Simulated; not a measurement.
# C2H (doublet): wB97M-V, B2PLYP over a scan of the distance C1–H3, 6-31G

How well do these functionals follow the top wave-function level for C2H (doublet) over a scan of the distance C1–H3?

The runs use an electronic-structure code, Gaussian basis; 6-31G, all electrons in the functionals, frozen cores in the correlation of double hybrids and RPA.

To be run: wB97M-V, B2PLYP, at 0.852 Å; 0.978 Å; 1.066 Å; 1.168 Å; 1.305 Å; 1.468 Å; 1.720 Å; 1.980 Å; 2.353 Å; 2.827 Å; 3.582 Å.

22 further runs of the same task are left out: 1 for a mislabelled method, 18 that didn't finish, 3 set aside as unsound or not needed.

**1. The geometry**

The geometry derives from a PBE0/def2-TZVP stationary point (not a proven minimum). One bond is set to the value named and the two fragments are kept rigid.

3 atoms, charge 0, spin multiplicity 2.

Atoms are counted from 1 here; the program's logs count them from 0.

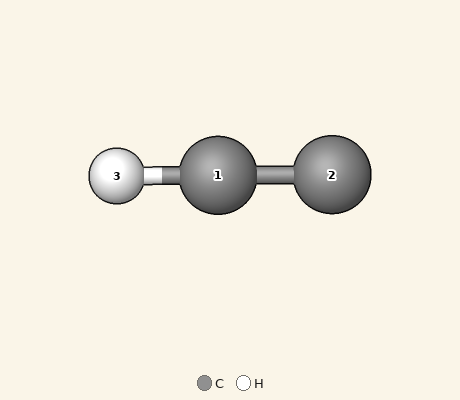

The geometry (carbon grey, hydrogen white); atoms are numbered from 1 in the order of the file.

No dispersion term is added; wB97M-V holds VV10 nonlocal correlation.

The geometry shown and the zero of energy belong to the point 1.066 Å. The yardstick, FCI, and other wave-function levels (R restricted, U unrestricted, valence and pair active spaces) come from earlier runs.

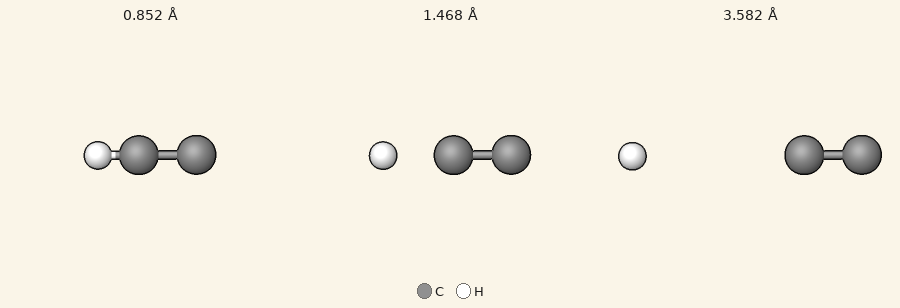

Three points of the scan; sticks are drawn by distance.

**2. wB97M-V, 0.852 Å**

Contents of in.yaml:

```yaml
crystal:
  periodic: [false, false, false]
  atoms:
    - {symbol: C, position_ang: [0.000000, 0.000000, 0.116072]}
    - {symbol: C, position_ang: [0.000000, 0.000000, -1.084144]}
    - {symbol: H, position_ang: [0.000000, 0.000000, 0.968072]}
basis:
  gaussian: {orbitals: 6-31G}
magnetization: {spin_polarized: true, initial_magnetization: 1}
hamiltonian: {xc: {name: wB97M-V}}
output: {orbitals: {seedname: orbitals}}
```

On the command line:

```console
> dft run in.yaml --threads 1 --pin off --events-out ev --progress --plain --max-ram 2393MiB
```

Log, cut to the lines that bear on the results:

```text
Functional definition: wB97M-V
  name "wB97M-V"
  cite "Mardirossian & Head-Gordon, J. Chem. Phys. 144, 214110 (2016) doi:10.1063/1.4952647"
  cite "Becke, J. Chem. Phys. 107, 8554 (1997) doi:10.1063/1.475007"
  cite "Vydrov & Van Voorhis, J. Chem. Phys. 133, 244103 (2010) doi:10.1063/1.3521275"
  # Of w^i u^j: cxij and so on, Table III.
[...]
  gx(w, u) = 1 - cx + cx01*u + cx10*w
  gss(w, u) = css00 + css04*u^4 + css10*w + css20*w^2 + css43*w^4*u^3
  gos(w, u) = cos00 + cos10*w + (cos20 + cos21*u)*w^2 + (cos60 + cos61*u)*w^6
[...]
      + integral(e_c_pw_mod_opposite_spin*gos(b97_w_opposite, b97_u_opposite)) + vv10(b, c)
286 factors; integrals over basis functions are off by at most 2.2e-4 eV
91 factors; integrals over basis functions are off by at most 4.6e-6 eV
[...]
mean field -2081.68021267 eV, -76.5003368021 hartree, gradient 2.3e-5 eV, S^2 0.776532; 1 other end points of the search recorded, 0 dependent functions left out
reference -2081.68023018 eV, -76.5003374458 hartree; 7, 6 occupied and 13, 14 virtual orbitals, 286 factors
Total energy: -2081.68023018 eV, -76.5003374458 hartree
```

It took 1.4 s on 1 thread of Arm Neoverse V2, shared host.

From the report: ⟨S²⟩ of the determinant 0.777 (pure doublet: 0.75).

**3. wB97M-V, 0.978 Å**

Contents of in.yaml:

```yaml
crystal:
  periodic: [false, false, false]
  atoms:
    - {symbol: C, position_ang: [0.000000, 0.000000, 0.074072]}
    - {symbol: C, position_ang: [0.000000, 0.000000, -1.126144]}
    - {symbol: H, position_ang: [0.000000, 0.000000, 1.052072]}
basis:
  gaussian: {orbitals: 6-31G}
magnetization: {spin_polarized: true, initial_magnetization: 1}
hamiltonian: {xc: {name: wB97M-V}}
output: {forces: true, orbitals: {seedname: orbitals}}
```

The command is unchanged.

Log, cut to the lines that bear on the results:

```text
Functional definition: wB97M-V
  name "wB97M-V"
  cite "Mardirossian & Head-Gordon, J. Chem. Phys. 144, 214110 (2016) doi:10.1063/1.4952647"
  cite "Becke, J. Chem. Phys. 107, 8554 (1997) doi:10.1063/1.475007"
  cite "Vydrov & Van Voorhis, J. Chem. Phys. 133, 244103 (2010) doi:10.1063/1.3521275"
  # Of w^i u^j: cxij and so on, Table III.
[...]
  gx(w, u) = 1 - cx + cx01*u + cx10*w
  gss(w, u) = css00 + css04*u^4 + css10*w + css20*w^2 + css43*w^4*u^3
  gos(w, u) = cos00 + cos10*w + (cos20 + cos21*u)*w^2 + (cos60 + cos61*u)*w^6
[...]
      + integral(e_c_pw_mod_opposite_spin*gos(b97_w_opposite, b97_u_opposite)) + vv10(b, c)
286 factors; integrals over basis functions are off by at most 2.2e-4 eV
91 factors; integrals over basis functions are off by at most 4.8e-6 eV
[...]
mean field -2082.93075488 eV, -76.5462933808 hartree, gradient 2.6e-5 eV, S^2 0.776573; 1 other end points of the search recorded, 0 dependent functions left out
[...]
reference -2082.93077248 eV, -76.5462940275 hartree; 7, 6 occupied and 13, 14 virtual orbitals, 286 factors
Total energy: -2082.93077248 eV, -76.5462940275 hartree
Atom 0 at     0.000000     0.000000     0.074072 Å, force     0.000000    -0.000000    -3.111132 eV/Å
Atom 1 at     0.000000     0.000000    -1.126144 Å, force    -0.000000     0.000000    -1.466216 eV/Å
Atom 2 at     0.000000     0.000000     1.052072 Å, force    -0.000000     0.000000     4.577348 eV/Å
Dipole moment:     0.000000     0.000000     0.135315 e Å
```

It took 1.6 s on 1 thread of Arm Neoverse V2, shared host.

From the report: ⟨S²⟩ of the determinant 0.777 (pure doublet: 0.75).

**4. wB97M-V, 1.066 Å**

Contents of in.yaml:

```yaml
crystal:
  periodic: [false, false, false]
  atoms:
    - {symbol: C, position_ang: [0.000000, 0.000000, 0.044733]}
    - {symbol: C, position_ang: [0.000000, 0.000000, -1.155483]}
    - {symbol: H, position_ang: [0.000000, 0.000000, 1.110750]}
basis:
  gaussian: {orbitals: 6-31G}
magnetization: {spin_polarized: true, initial_magnetization: 1}
hamiltonian: {xc: {name: wB97M-V}}
output: {orbitals: {seedname: orbitals}}
```

Launched as before.

Log, cut to the lines that bear on the results:

```text
Functional definition: wB97M-V
  name "wB97M-V"
  cite "Mardirossian & Head-Gordon, J. Chem. Phys. 144, 214110 (2016) doi:10.1063/1.4952647"
  cite "Becke, J. Chem. Phys. 107, 8554 (1997) doi:10.1063/1.475007"
  cite "Vydrov & Van Voorhis, J. Chem. Phys. 133, 244103 (2010) doi:10.1063/1.3521275"
  # Of w^i u^j: cxij and so on, Table III.
[...]
  gx(w, u) = 1 - cx + cx01*u + cx10*w
  gss(w, u) = css00 + css04*u^4 + css10*w + css20*w^2 + css43*w^4*u^3
  gos(w, u) = cos00 + cos10*w + (cos20 + cos21*u)*w^2 + (cos60 + cos61*u)*w^6
[...]
      + integral(e_c_pw_mod_opposite_spin*gos(b97_w_opposite, b97_u_opposite)) + vv10(b, c)
286 factors; integrals over basis functions are off by at most 2.5e-4 eV
91 factors; integrals over basis functions are off by at most 4.9e-6 eV
[...]
mean field -2083.11353236 eV, -76.5530103293 hartree, gradient 2.3e-5 eV, S^2 0.776616; 1 other end points of the search recorded, 0 dependent functions left out
reference -2083.11355008 eV, -76.5530109803 hartree; 7, 6 occupied and 13, 14 virtual orbitals, 286 factors
Total energy: -2083.11355008 eV, -76.5530109803 hartree
```

It took 1.6 s on 1 thread of Arm Neoverse V2, shared host.

From the report: ⟨S²⟩ of the determinant 0.777 (pure doublet: 0.75).

**5. wB97M-V, 1.168 Å**

Contents of in.yaml:

```yaml
crystal:
  periodic: [false, false, false]
  atoms:
    - {symbol: C, position_ang: [0.000000, 0.000000, 0.010739]}
    - {symbol: C, position_ang: [0.000000, 0.000000, -1.189477]}
    - {symbol: H, position_ang: [0.000000, 0.000000, 1.178739]}
basis:
  gaussian: {orbitals: 6-31G}
magnetization: {spin_polarized: true, initial_magnetization: 1}
hamiltonian: {xc: {name: wB97M-V}}
output: {orbitals: {seedname: orbitals}}
```

Same command.

Log, cut to the lines that bear on the results:

```text
Functional definition: wB97M-V
  name "wB97M-V"
  cite "Mardirossian & Head-Gordon, J. Chem. Phys. 144, 214110 (2016) doi:10.1063/1.4952647"
  cite "Becke, J. Chem. Phys. 107, 8554 (1997) doi:10.1063/1.475007"
  cite "Vydrov & Van Voorhis, J. Chem. Phys. 133, 244103 (2010) doi:10.1063/1.3521275"
  # Of w^i u^j: cxij and so on, Table III.
[...]
  gx(w, u) = 1 - cx + cx01*u + cx10*w
  gss(w, u) = css00 + css04*u^4 + css10*w + css20*w^2 + css43*w^4*u^3
  gos(w, u) = cos00 + cos10*w + (cos20 + cos21*u)*w^2 + (cos60 + cos61*u)*w^6
[...]
      + integral(e_c_pw_mod_opposite_spin*gos(b97_w_opposite, b97_u_opposite)) + vv10(b, c)
286 factors; integrals over basis functions are off by at most 2.4e-4 eV
91 factors; integrals over basis functions are off by at most 3.5e-6 eV
[...]
mean field -2082.93412627 eV, -76.5464172768 hartree, gradient 3.8e-6 eV, S^2 0.776693; 1 other end points of the search recorded, 0 dependent functions left out
reference -2082.93414415 eV, -76.5464179341 hartree; 7, 6 occupied and 13, 14 virtual orbitals, 286 factors
Total energy: -2082.93414415 eV, -76.5464179341 hartree
```

Wall time 1.4 s (1 thread of Arm Neoverse V2, shared host).

From the report: ⟨S²⟩ of the determinant 0.777 (pure doublet: 0.75).

From 1.066 Å: +4.1 kcal/mol.

**6. wB97M-V, 1.305 Å**

Contents of in.yaml:

```yaml
crystal:
  periodic: [false, false, false]
  atoms:
    - {symbol: C, position_ang: [0.000000, 0.000000, -0.034928]}
    - {symbol: C, position_ang: [0.000000, 0.000000, -1.235144]}
    - {symbol: H, position_ang: [0.000000, 0.000000, 1.270072]}
basis:
  gaussian: {orbitals: 6-31G}
magnetization: {spin_polarized: true, initial_magnetization: 1}
hamiltonian: {xc: {name: wB97M-V}}
output: {orbitals: {seedname: orbitals}}
```

The command is unchanged.

Log, cut to the lines that bear on the results:

```text
Functional definition: wB97M-V
  name "wB97M-V"
  cite "Mardirossian & Head-Gordon, J. Chem. Phys. 144, 214110 (2016) doi:10.1063/1.4952647"
  cite "Becke, J. Chem. Phys. 107, 8554 (1997) doi:10.1063/1.475007"
  cite "Vydrov & Van Voorhis, J. Chem. Phys. 133, 244103 (2010) doi:10.1063/1.3521275"
  # Of w^i u^j: cxij and so on, Table III.
[...]
  gx(w, u) = 1 - cx + cx01*u + cx10*w
  gss(w, u) = css00 + css04*u^4 + css10*w + css20*w^2 + css43*w^4*u^3
  gos(w, u) = cos00 + cos10*w + (cos20 + cos21*u)*w^2 + (cos60 + cos61*u)*w^6
[...]
      + integral(e_c_pw_mod_opposite_spin*gos(b97_w_opposite, b97_u_opposite)) + vv10(b, c)
286 factors; integrals over basis functions are off by at most 2.1e-4 eV
91 factors; integrals over basis functions are off by at most 4.6e-6 eV
[...]
mean field -2082.34266596 eV, -76.5246815113 hartree, gradient 7.8e-6 eV, S^2 0.776951; 1 other end points of the search recorded, 0 dependent functions left out
reference -2082.34268413 eV, -76.5246821793 hartree; 7, 6 occupied and 13, 14 virtual orbitals, 286 factors
Total energy: -2082.34268413 eV, -76.5246821793 hartree
```

It took 1.5 s on 1 thread of Arm Neoverse V2, shared host.

From the report: ⟨S²⟩ of the determinant 0.777 (pure doublet: 0.75).

From 1.066 Å: +17.8 kcal/mol.

**7. wB97M-V, 1.468 Å**

Contents of in.yaml:

```yaml
crystal:
  periodic: [false, false, false]
  atoms:
    - {symbol: C, position_ang: [0.000000, 0.000000, 0.089261]}
    - {symbol: C, position_ang: [0.000000, 0.000000, 1.289477]}
    - {symbol: H, position_ang: [0.000000, 0.000000, -1.378739]}
basis:
  gaussian: {orbitals: 6-31G}
magnetization: {spin_polarized: true, initial_magnetization: 1}
hamiltonian: {xc: {name: wB97M-V}}
output: {orbitals: {seedname: orbitals}}
```

Launched as before.

Log, cut to the lines that bear on the results:

```text
Functional definition: wB97M-V
  name "wB97M-V"
  cite "Mardirossian & Head-Gordon, J. Chem. Phys. 144, 214110 (2016) doi:10.1063/1.4952647"
  cite "Becke, J. Chem. Phys. 107, 8554 (1997) doi:10.1063/1.475007"
  cite "Vydrov & Van Voorhis, J. Chem. Phys. 133, 244103 (2010) doi:10.1063/1.3521275"
  # Of w^i u^j: cxij and so on, Table III.
[...]
  gx(w, u) = 1 - cx + cx01*u + cx10*w
  gss(w, u) = css00 + css04*u^4 + css10*w + css20*w^2 + css43*w^4*u^3
  gos(w, u) = cos00 + cos10*w + (cos20 + cos21*u)*w^2 + (cos60 + cos61*u)*w^6
[...]
      + integral(e_c_pw_mod_opposite_spin*gos(b97_w_opposite, b97_u_opposite)) + vv10(b, c)
286 factors; integrals over basis functions are off by at most 2.2e-4 eV
91 factors; integrals over basis functions are off by at most 8.1e-6 eV
[...]
mean field -2081.42557667 eV, -76.4909791018 hartree, gradient 9.8e-6 eV, S^2 0.778026; 1 other end points of the search recorded, 0 dependent functions left out
reference -2081.42559527 eV, -76.4909797851 hartree; 7, 6 occupied and 13, 14 virtual orbitals, 286 factors
Total energy: -2081.42559527 eV, -76.4909797851 hartree
```

Wall time 1.5 s (1 thread of Arm Neoverse V2, shared host).

From the report: ⟨S²⟩ of the determinant 0.778 (pure doublet: 0.75).

From 1.066 Å: +38.9 kcal/mol.

**8. wB97M-V, 1.720 Å**

Contents of in.yaml:

```yaml
crystal:
  periodic: [false, false, false]
  atoms:
    - {symbol: C, position_ang: [0.000000, 0.000000, -0.173261]}
    - {symbol: C, position_ang: [0.000000, 0.000000, -1.373477]}
    - {symbol: H, position_ang: [0.000000, 0.000000, 1.546739]}
basis:
  gaussian: {orbitals: 6-31G}
magnetization: {spin_polarized: true, initial_magnetization: 1}
hamiltonian: {xc: {name: wB97M-V}}
output: {forces: true, orbitals: {seedname: orbitals}}
```

Launched as before.

Log, cut to the lines that bear on the results:

```text
Functional definition: wB97M-V
  name "wB97M-V"
  cite "Mardirossian & Head-Gordon, J. Chem. Phys. 144, 214110 (2016) doi:10.1063/1.4952647"
  cite "Becke, J. Chem. Phys. 107, 8554 (1997) doi:10.1063/1.475007"
  cite "Vydrov & Van Voorhis, J. Chem. Phys. 133, 244103 (2010) doi:10.1063/1.3521275"
  # Of w^i u^j: cxij and so on, Table III.
[...]
  gx(w, u) = 1 - cx + cx01*u + cx10*w
  gss(w, u) = css00 + css04*u^4 + css10*w + css20*w^2 + css43*w^4*u^3
  gos(w, u) = cos00 + cos10*w + (cos20 + cos21*u)*w^2 + (cos60 + cos61*u)*w^6
[...]
      + integral(e_c_pw_mod_opposite_spin*gos(b97_w_opposite, b97_u_opposite)) + vv10(b, c)
286 factors; integrals over basis functions are off by at most 2.1e-4 eV
91 factors; integrals over basis functions are off by at most 9.0e-6 eV
[...]
mean field -2079.96854504 eV, -76.4374341769 hartree, gradient 2.8e-5 eV, S^2 0.789054; 1 other end points of the search recorded, 0 dependent functions left out
[...]
reference -2079.96856423 eV, -76.4374348819 hartree; 7, 6 occupied and 13, 14 virtual orbitals, 286 factors
Total energy: -2079.96856423 eV, -76.4374348819 hartree
Atom 0 at     0.000000     0.000000    -0.173261 Å, force     0.000000     0.000000     7.769059 eV/Å
Atom 1 at     0.000000     0.000000    -1.373477 Å, force    -0.000000     0.000000    -2.272161 eV/Å
Atom 2 at     0.000000     0.000000     1.546739 Å, force    -0.000000     0.000000    -5.496898 eV/Å
Dipole moment:    -0.000000     0.000000     0.302329 e Å
```

Run time: 1.6 s. Hardware: 1 thread of Arm Neoverse V2, shared host.

From the report: ⟨S²⟩ of the determinant 0.789 (pure doublet: 0.75).

From 1.066 Å: +72.5 kcal/mol.

**9. wB97M-V, 1.980 Å**

Contents of in.yaml:

```yaml
crystal:
  periodic: [false, false, false]
  atoms:
    - {symbol: C, position_ang: [0.000000, 0.000000, -0.259928]}
    - {symbol: C, position_ang: [0.000000, 0.000000, -1.460144]}
    - {symbol: H, position_ang: [0.000000, 0.000000, 1.720072]}
basis:
  gaussian: {orbitals: 6-31G}
magnetization: {spin_polarized: true, initial_magnetization: 1}
hamiltonian: {xc: {name: wB97M-V}}
output: {orbitals: {seedname: orbitals}}
```

Launched as before.

Log, cut to the lines that bear on the results:

```text
Functional definition: wB97M-V
  name "wB97M-V"
  cite "Mardirossian & Head-Gordon, J. Chem. Phys. 144, 214110 (2016) doi:10.1063/1.4952647"
  cite "Becke, J. Chem. Phys. 107, 8554 (1997) doi:10.1063/1.475007"
  cite "Vydrov & Van Voorhis, J. Chem. Phys. 133, 244103 (2010) doi:10.1063/1.3521275"
  # Of w^i u^j: cxij and so on, Table III.
[...]
  gx(w, u) = 1 - cx + cx01*u + cx10*w
  gss(w, u) = css00 + css04*u^4 + css10*w + css20*w^2 + css43*w^4*u^3
  gos(w, u) = cos00 + cos10*w + (cos20 + cos21*u)*w^2 + (cos60 + cos61*u)*w^6
[...]
      + integral(e_c_pw_mod_opposite_spin*gos(b97_w_opposite, b97_u_opposite)) + vv10(b, c)
286 factors; integrals over basis functions are off by at most 2.1e-4 eV
91 factors; integrals over basis functions are off by at most 1.2e-5 eV
[...]
mean field -2078.70744537 eV, -76.3910896190 hartree, gradient 3.9e-5 eV, S^2 0.935454; 1 other end points of the search recorded, 0 dependent functions left out
reference -2078.70746504 eV, -76.3910903418 hartree; 7, 6 occupied and 13, 14 virtual orbitals, 286 factors
Total energy: -2078.70746504 eV, -76.3910903418 hartree
```

It took 1.7 s on 1 thread of Arm Neoverse V2, shared host.

From the report: ⟨S²⟩ of the determinant 0.935 (pure doublet: 0.75).

From 1.066 Å: +101.6 kcal/mol.

**10. wB97M-V, 2.353 Å**

Contents of in.yaml:

```yaml
crystal:
  periodic: [false, false, false]
  atoms:
    - {symbol: C, position_ang: [0.000000, 0.000000, -0.384261]}
    - {symbol: C, position_ang: [0.000000, 0.000000, -1.584477]}
    - {symbol: H, position_ang: [0.000000, 0.000000, 1.968739]}
basis:
  gaussian: {orbitals: 6-31G}
magnetization: {spin_polarized: true, initial_magnetization: 1}
hamiltonian: {xc: {name: wB97M-V}}
output: {orbitals: {seedname: orbitals}}
```

Launched as before.

Log, cut to the lines that bear on the results:

```text
Functional definition: wB97M-V
  name "wB97M-V"
  cite "Mardirossian & Head-Gordon, J. Chem. Phys. 144, 214110 (2016) doi:10.1063/1.4952647"
  cite "Becke, J. Chem. Phys. 107, 8554 (1997) doi:10.1063/1.475007"
  cite "Vydrov & Van Voorhis, J. Chem. Phys. 133, 244103 (2010) doi:10.1063/1.3521275"
  # Of w^i u^j: cxij and so on, Table III.
[...]
  gx(w, u) = 1 - cx + cx01*u + cx10*w
  gss(w, u) = css00 + css04*u^4 + css10*w + css20*w^2 + css43*w^4*u^3
  gos(w, u) = cos00 + cos10*w + (cos20 + cos21*u)*w^2 + (cos60 + cos61*u)*w^6
[...]
      + integral(e_c_pw_mod_opposite_spin*gos(b97_w_opposite, b97_u_opposite)) + vv10(b, c)
286 factors; integrals over basis functions are off by at most 2.1e-4 eV
91 factors; integrals over basis functions are off by at most 2.1e-5 eV
[...]
mean field -2077.75986994 eV, -76.3562668642 hartree, gradient 1.9e-5 eV, S^2 1.348309; 3 other end points of the search recorded, 0 dependent functions left out
reference -2077.75989020 eV, -76.3562676086 hartree; 7, 6 occupied and 13, 14 virtual orbitals, 286 factors
Total energy: -2077.75989020 eV, -76.3562676086 hartree
```

It took 3.2 s on 1 thread of Arm Neoverse V2, shared host.

From the report: ⟨S²⟩ of the determinant 1.348 (pure doublet: 0.75). The determinant is far from a pure spin state, so its energy mixes those of several spin states (harmless only where they are near-degenerate, as at dissociation).

From 1.066 Å: +123.5 kcal/mol.

**11. wB97M-V, 2.827 Å**

Contents of in.yaml:

```yaml
crystal:
  periodic: [false, false, false]
  atoms:
    - {symbol: C, position_ang: [0.000000, 0.000000, -0.542261]}
    - {symbol: C, position_ang: [0.000000, 0.000000, -1.742477]}
    - {symbol: H, position_ang: [0.000000, 0.000000, 2.284739]}
basis:
  gaussian: {orbitals: 6-31G}
magnetization: {spin_polarized: true, initial_magnetization: 1}
hamiltonian: {xc: {name: wB97M-V}}
output: {forces: true, orbitals: {seedname: orbitals}}
```

Same command.

Log, cut to the lines that bear on the results:

```text
Functional definition: wB97M-V
  name "wB97M-V"
  cite "Mardirossian & Head-Gordon, J. Chem. Phys. 144, 214110 (2016) doi:10.1063/1.4952647"
  cite "Becke, J. Chem. Phys. 107, 8554 (1997) doi:10.1063/1.475007"
  cite "Vydrov & Van Voorhis, J. Chem. Phys. 133, 244103 (2010) doi:10.1063/1.3521275"
  # Of w^i u^j: cxij and so on, Table III.
[...]
  gx(w, u) = 1 - cx + cx01*u + cx10*w
  gss(w, u) = css00 + css04*u^4 + css10*w + css20*w^2 + css43*w^4*u^3
  gos(w, u) = cos00 + cos10*w + (cos20 + cos21*u)*w^2 + (cos60 + cos61*u)*w^6
[...]
      + integral(e_c_pw_mod_opposite_spin*gos(b97_w_opposite, b97_u_opposite)) + vv10(b, c)
286 factors; integrals over basis functions are off by at most 2.1e-4 eV
91 factors; integrals over basis functions are off by at most 2.3e-5 eV
[...]
mean field -2077.38756412 eV, -76.3425848776 hartree, gradient 1.8e-5 eV, S^2 1.547463; 7 other end points of the search recorded, 0 dependent functions left out
[...]
reference -2077.38758525 eV, -76.3425856540 hartree; 7, 6 occupied and 13, 14 virtual orbitals, 286 factors
Total energy: -2077.38758525 eV, -76.3425856540 hartree
Atom 0 at     0.000000     0.000000    -0.542261 Å, force     0.000000    -0.000000     4.083570 eV/Å
Atom 1 at     0.000000     0.000000    -1.742477 Å, force    -0.000000     0.000000    -3.720430 eV/Å
Atom 2 at     0.000000     0.000000     2.284739 Å, force    -0.000000     0.000000    -0.363139 eV/Å
Dipole moment:    -0.000000    -0.000000     0.107509 e Å
```

Wall time 10 s (1 thread of Arm Neoverse V2, shared host).

From the report: ⟨S²⟩ of the determinant 1.547 (pure doublet: 0.75). The determinant is far from a pure spin state, so its energy mixes those of several spin states (harmless only where they are near-degenerate, as at dissociation).

From 1.066 Å: +132.0 kcal/mol.

**12. wB97M-V, 3.582 Å**

Contents of in.yaml:

```yaml
crystal:
  periodic: [false, false, false]
  atoms:
    - {symbol: C, position_ang: [0.000000, 0.000000, -0.793928]}
    - {symbol: C, position_ang: [0.000000, 0.000000, -1.994144]}
    - {symbol: H, position_ang: [0.000000, 0.000000, 2.788072]}
basis:
  gaussian: {orbitals: 6-31G}
magnetization: {spin_polarized: true, initial_magnetization: 1}
hamiltonian: {xc: {name: wB97M-V}}
output: {orbitals: {seedname: orbitals}}
```

The command is unchanged.

Log, cut to the lines that bear on the results:

```text
Functional definition: wB97M-V
  name "wB97M-V"
  cite "Mardirossian & Head-Gordon, J. Chem. Phys. 144, 214110 (2016) doi:10.1063/1.4952647"
  cite "Becke, J. Chem. Phys. 107, 8554 (1997) doi:10.1063/1.475007"
  cite "Vydrov & Van Voorhis, J. Chem. Phys. 133, 244103 (2010) doi:10.1063/1.3521275"
  # Of w^i u^j: cxij and so on, Table III.
[...]
  gx(w, u) = 1 - cx + cx01*u + cx10*w
  gss(w, u) = css00 + css04*u^4 + css10*w + css20*w^2 + css43*w^4*u^3
  gos(w, u) = cos00 + cos10*w + (cos20 + cos21*u)*w^2 + (cos60 + cos61*u)*w^6
[...]
      + integral(e_c_pw_mod_opposite_spin*gos(b97_w_opposite, b97_u_opposite)) + vv10(b, c)
286 factors; integrals over basis functions are off by at most 2.4e-4 eV
91 factors; integrals over basis functions are off by at most 3.2e-5 eV
[...]
mean field -2077.28135391 eV, -76.3386817243 hartree, gradient 1.0e-5 eV, S^2 1.604679; 7 other end points of the search recorded, 0 dependent functions left out
reference -2077.28137769 eV, -76.3386825982 hartree; 7, 6 occupied and 13, 14 virtual orbitals, 286 factors
Total energy: -2077.28137769 eV, -76.3386825982 hartree
```

Run time: 7.5 s. Hardware: 1 thread of Arm Neoverse V2, shared host.

From the report: ⟨S²⟩ of the determinant 1.605 (pure doublet: 0.75). The determinant is far from a pure spin state, so its energy mixes those of several spin states (harmless only where they are near-degenerate, as at dissociation).

From 1.066 Å: +134.5 kcal/mol.

(Continued in part 2 of 2.)
